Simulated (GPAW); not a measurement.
# Dielectric function and optical constants of NaC, part 2 of 2

Aim: the dielectric function of NaC, and the optical constants that follow from it. The cell comes from an older database entry, whose edges can differ from later determinations, mostly by under a per cent.

GPAW 26.7.0; DFT, RPBE, plane-wave PAW (GPAW data sets), scalar-relativistic, RPA, optical limit.

So far. Step 2 (Ground state): There is a gap, 3.95 eV on this mesh (points off the mesh can give less), so no carriers' term is needed.

**4. Dielectric function, RPA**

Transitions between filled and empty bands, summed over the zone, give the optical response, so mesh, band count and broadening shape it.

The induced potential is part of this response.

This step: DFT, RPBE, plane-wave PAW (GPAW data sets), scalar-relativistic, RPA, optical limit (GPAW 26.7.0).

Contents of df.py:

```python
from gpaw.response.df import DielectricFunction

df = DielectricFunction('full.gpw', frequencies={'type': 'nonlinear', 'domega0': 0.03, 'omega2': 8},
                        ecut=30,
                        eta=0.15,
                        nbands=46,
                        txt='df.txt')
for direction in ['x', 'y', 'z']:
    df.get_dielectric_function(xc='RPA', direction=direction, filename=f'df_{direction}.csv')
```

On the command line:

```sh
OMP_NUM_THREADS=1 python df.py
```

Output:

```text
Using integrator: PointIntegrator
NonLinearFrequencyDescriptor(from 0.000 to 58.501 eV, 485 points)
Nonperiodic BCs:  [False False False]
Using integrator: PointIntegrator
NonLinearFrequencyDescriptor(from 0.000 to 58.501 eV, 485 points)
Nonperiodic BCs:  [False False False]

Calculating chi0 body with:
    Ground state adapter containing:
    Number of spins: 1
    Number of kpoints: 512
    Number of irreducible kpoints: 95
    Number of completely occupied states: 11
    Number of partially occupied states: 11

    Linear response parametrization:
    q_c: [0.0, 0.0, 0.0]
    Number of frequency points: 485
    Planewave cutoff: 30.0
    Number of bands: 46
    Number of planewaves: 25
    Broadening (eta): 0.15

Integrating chi0 body.

Symmetries of q_c:
    Direct symmetries (Uq -> q): 8
    Indirect symmetries (TUq -> q): 0
In total 8 allowed symmetries.

95 groups of equivalent kpoints. 81.4453125% reduction.

Integral kind: spectral function

Calculating chi0 optical extensions with:
    Ground state adapter containing:
    Number of spins: 1
    Number of kpoints: 512
    Number of irreducible kpoints: 95
    Number of completely occupied states: 11
    Number of partially occupied states: 11

    Linear response parametrization:
    Number of frequency points: 485
    Planewave cutoff: 30.0
    Number of bands: 46
    Number of planewaves: 25
    Broadening (eta): 0.15
Integrating chi0 head and wings.

Symmetries of q_c:
    Direct symmetries (Uq -> q): 8
    Indirect symmetries (TUq -> q): 0
In total 8 allowed symmetries.

95 groups of equivalent kpoints. 81.4453125% reduction.

Integral kind: spectral function wings
```

Wall time 23 s (1 thread of Arm Neoverse V2, shared host); peak memory 0.24 GiB.

Read-outs, printed or worked out from the files:

- electronic dielectric constant ε∞, mean over x, y and z (by symmetry where fewer were run): 2.303
- centre of weight of the strongest loss peak in the window: 13.25 eV

Some rows of df_x.csv (energy; Re and Im without local fields; Re and Im with them):

```text
0.000000, 2.488345, 0.000000, 2.158395, 0.000000
0.555532, 2.495318, 0.003795, 2.163359, 0.002702
1.143969, 2.518501, 0.008131, 2.179869, 0.005792
1.768324, 2.563139, 0.013555, 2.211683, 0.009668
2.431988, 2.638775, 0.021153, 2.265715, 0.015143
3.138794, 2.764846, 0.033708, 2.356363, 0.024389
3.893091, 2.993731, 0.068656, 2.524651, 0.052622
4.699832, 3.361724, 0.210393, 2.786138, 0.173930
5.564682, 3.834737, 0.890653, 3.029079, 0.759704
6.494155, 4.546840, 2.038907, 3.183329, 1.489188
7.495775, 1.507629, 3.809275, 1.855909, 2.265247
8.578281, 1.702051, 3.460754, 2.025572, 1.994011
9.751884, -0.623950, 2.580713, 0.716850, 1.822761
11.028587, 0.060328, 1.010308, 0.417396, 1.226550
12.422601, 0.026690, 0.852216, 0.319442, 1.053659
13.950874, 0.383915, 0.360757, 0.477491, 0.409986
15.633783, 0.589189, 0.376401, 0.687035, 0.377713
17.496047, 0.839525, 0.396569, 0.903774, 0.253590
19.567954, 0.536488, 0.334362, 0.847017, 0.491944
```

The Im ε has structure finer than the step of the table below, so its rows give means over 1 eV, whole bins alone (the curve runs from 0 to 19.9 eV). Peaks (eV: height): E ∥ x 7.3: 2.45, 9.1: 2.42; E ∥ y 7.4: 4.60; E ∥ z 6.8: 1.97, 9.1: 2.48.

Sum at mesh points, not converged in k; values under the direct gap are tails of Lorentzian lines. Table of Im ε by photon energy; means over each step:

```
photon energy (eV)    E ∥ x    E ∥ y    E ∥ z
                 1  0.00505  0.00830  0.00587
                 2   0.0115   0.0193   0.0138
                 3   0.0228   0.0401   0.0302
                 4   0.0696    0.150    0.162
                 5    0.354    0.718    0.606
                 6     1.04     2.08     1.50
                 7     2.04     3.62     1.73
                 8     1.84     3.45     1.42
                 9     2.23     1.99     2.17
                10     1.89     1.65     1.89
                11     1.37     1.52     1.24
                12     1.11    0.892    0.912
                13    0.724    0.489    0.811
                14    0.405    0.359    0.494
                15    0.358    0.288    0.376
                16    0.322    0.258    0.369
                17    0.245    0.296    0.406
                18    0.309    0.525    0.350
                19    0.421    0.566    0.359
```

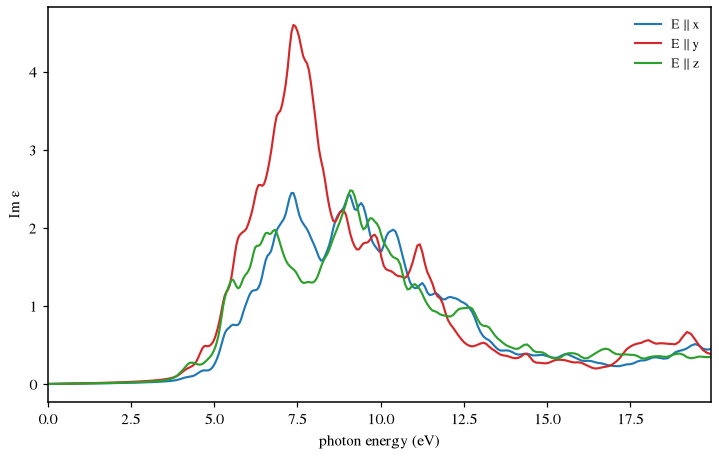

Im ε against photon energy.

The reflectivity at normal incidence has structure finer than the step of the table below, so its rows give means over 1 eV, whole bins alone (the curve runs from 0 to 19.9 eV). Peaks (eV: height): E ∥ x 7.3: 12.9, 9.5: 14.4, 10.6: 15.6, 12.8: 13.9; E ∥ y 8.0: 25.4, 10.0: 17.4, 11.9: 23.2, 19.4: 4.09; E ∥ z 6.5: 10.4, 9.2: 14.0, 10.0: 14.1, 12.8: 9.01.

Sum at mesh points, not converged in k. The reflectivity at normal incidence by photon energy; means over each step:

```
photon energy (eV)  E ∥ x (%)  E ∥ y (%)  E ∥ z (%)
                 1       3.69       5.45       3.84
                 2       3.92       5.83       4.11
                 3       4.38       6.63       4.69
                 4       5.33       8.30       5.90
                 5       7.28       11.2       8.27
                 6       9.02       14.3       9.55
                 7       11.6       18.9       8.88
                 8       9.48       23.7       7.31
                 9       12.4       16.3       12.0
                10       12.5       14.8       13.1
                11       12.4       14.8       11.1
                12       10.0       20.8       6.81
                13       11.4       10.3       7.79
                14       4.37       4.79       4.22
                15       2.15       2.19       2.21
                16       1.57       1.20       1.32
                17      0.709      0.622       1.45
                18      0.645       1.82       1.08
                19       1.11       2.68       1.05
```

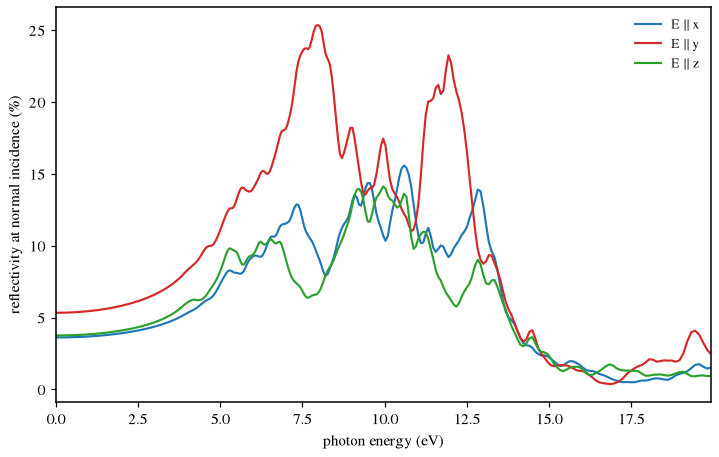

Reflectivity at normal incidence against photon energy.

The Im ε, E ∥ x has structure finer than the step of the table below, so its rows give means over 1 eV, whole bins alone (the curve runs from 0 to 19.9 eV). Peaks (eV: height): without local fields 7.2: 4.92, 9.0: 3.68; with local fields 7.3: 2.45, 9.1: 2.42.

Sum at mesh points, not converged in k; values under the direct gap are tails of Lorentzian lines. Im ε, E ∥ x against photon energy; means over each step:

```
photon energy (eV)  without local fields  with local fields
                 1               0.00709            0.00505
                 2                0.0161             0.0115
                 3                0.0315             0.0228
                 4                0.0882             0.0696
                 5                 0.409              0.354
                 6                  1.29               1.04
                 7                  3.71               2.04
                 8                  3.00               1.84
                 9                  3.48               2.23
                10                  2.14               1.89
                11                  1.03               1.37
                12                 0.961               1.11
                13                 0.556              0.724
                14                 0.365              0.405
                15                 0.355              0.358
                16                 0.334              0.322
                17                 0.319              0.245
                18                 0.464              0.309
                19                 0.489              0.421
```

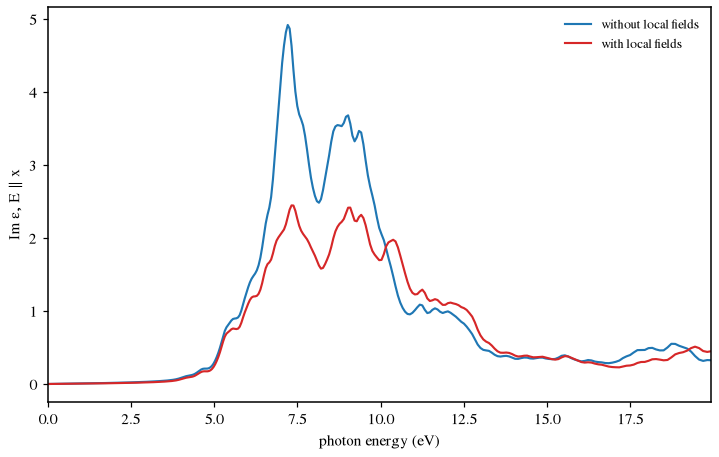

Im ε, E ∥ x against photon energy.

The loss function −Im 1/ε at q → 0 has structure finer than the step of the table below, so its rows give means over 1 eV, whole bins alone (the curve runs from 0 to 19.9 eV). Peaks (eV: height): E ∥ x 13.3: 1.47; E ∥ y 12.6: 1.87, 19.6: 0.875; E ∥ z 11.5: 0.869, 13.4: 1.14.

Sum at mesh points, not converged in k; values under the direct gap are tails of Lorentzian lines. Loss function −Im 1/ε at q → 0 against energy loss; means over each step:

```
energy loss (eV)    E ∥ x    E ∥ y    E ∥ z
               1  0.00106  0.00123  0.00120
               2  0.00231  0.00268  0.00266
               3  0.00413  0.00483  0.00514
               4   0.0104   0.0135   0.0218
               5   0.0374   0.0436   0.0557
               6   0.0950    0.104    0.147
               7    0.177    0.150    0.260
               8    0.281    0.299    0.236
               9    0.305    0.491    0.296
              10    0.456    0.591    0.475
              11    0.685    0.628    0.733
              12    0.795     1.19    0.791
              13     1.27     1.60    0.972
              14    1.000     1.08    0.922
              15    0.647    0.629    0.651
              16    0.534    0.439    0.481
              17    0.338    0.283    0.499
              18    0.318    0.491    0.433
              19    0.380    0.624    0.421
```

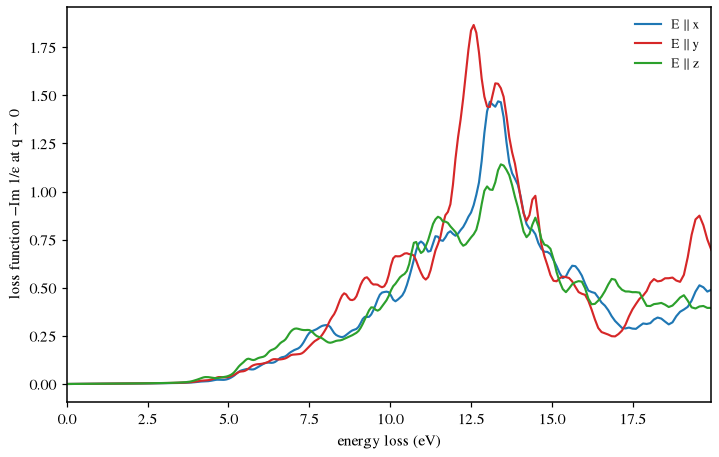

Loss function −Im 1/ε at q → 0, plotted against energy loss.

From ε follow the optical constants at some laser and lamp lines:

```
wavelength (nm)   n x    k x  R (%) x   1/α x   n y    k y  R (%) y   1/α y
           1550  1.47  0.001      3.7   92 µm  1.61  0.002      5.4   61 µm
            800  1.48  0.003      3.8   23 µm  1.62  0.004      5.6   15 µm
            450  1.52  0.006      4.2  5.8 µm  1.67  0.010      6.4  3.7 µm
            405  1.53  0.008      4.4  4.3 µm  1.70  0.012      6.7  2.7 µm
            365  1.55  0.010      4.7  3.0 µm  1.73  0.016      7.1  1.9 µm
            308  1.60  0.022      5.3  1.1 µm  1.81  0.041      8.4  604 nm
            248  1.74  0.071      7.3  277 nm  1.98  0.144     11.1  137 nm
```

Below the direct gap, k and the depth come from the tails of the Lorentzian lines, not from transitions.

Rows near the edge hang on the gap, which this functional as a rule makes too small, and phonon-assisted absorption is left out.

**5. What came out**

| Item | Value |
| --- | --- |
| electronic dielectric constant ε∞, mean over x, y and z (by symmetry where fewer were run) (RPA) | 2.30 |
| centre of weight of the strongest loss peak in the window, first axis | 13.3 eV |

**Reading.** At this level (RPBE, RPA) NaC has a mean ε∞ = 2.30 and n = 1.47 at 1550 nm (E ∥ x). On the mesh the gap is 3.82 eV and the least direct gap 3.85 eV. Local fields change the static value along x from 2.49 to 2.16 (-13 %). The static values by axis are 2.16 (x), 2.56 (y), 2.19 (z). Excitons and phonon-assisted transitions are missing; RPBE gaps are as a rule too small, which pulls the onset down and ε∞ up. The sum runs over mesh points 0.24 Å⁻¹ apart with no interpolation, so peaks are partly noise of the mesh and static values carry its error.

[Machine, clock and banner lines and Python warnings are left out of the logs.]

[Logs are printed without paths, hosts, clocks, repeated set-up lines and the standing remarks that a program may print on its own settings, such as how far it seeks lower states.]

[Hosts, paths, dates, database ids (printed as entryN), source tags and the programs' standing remarks are cut or masked in the printed files.]
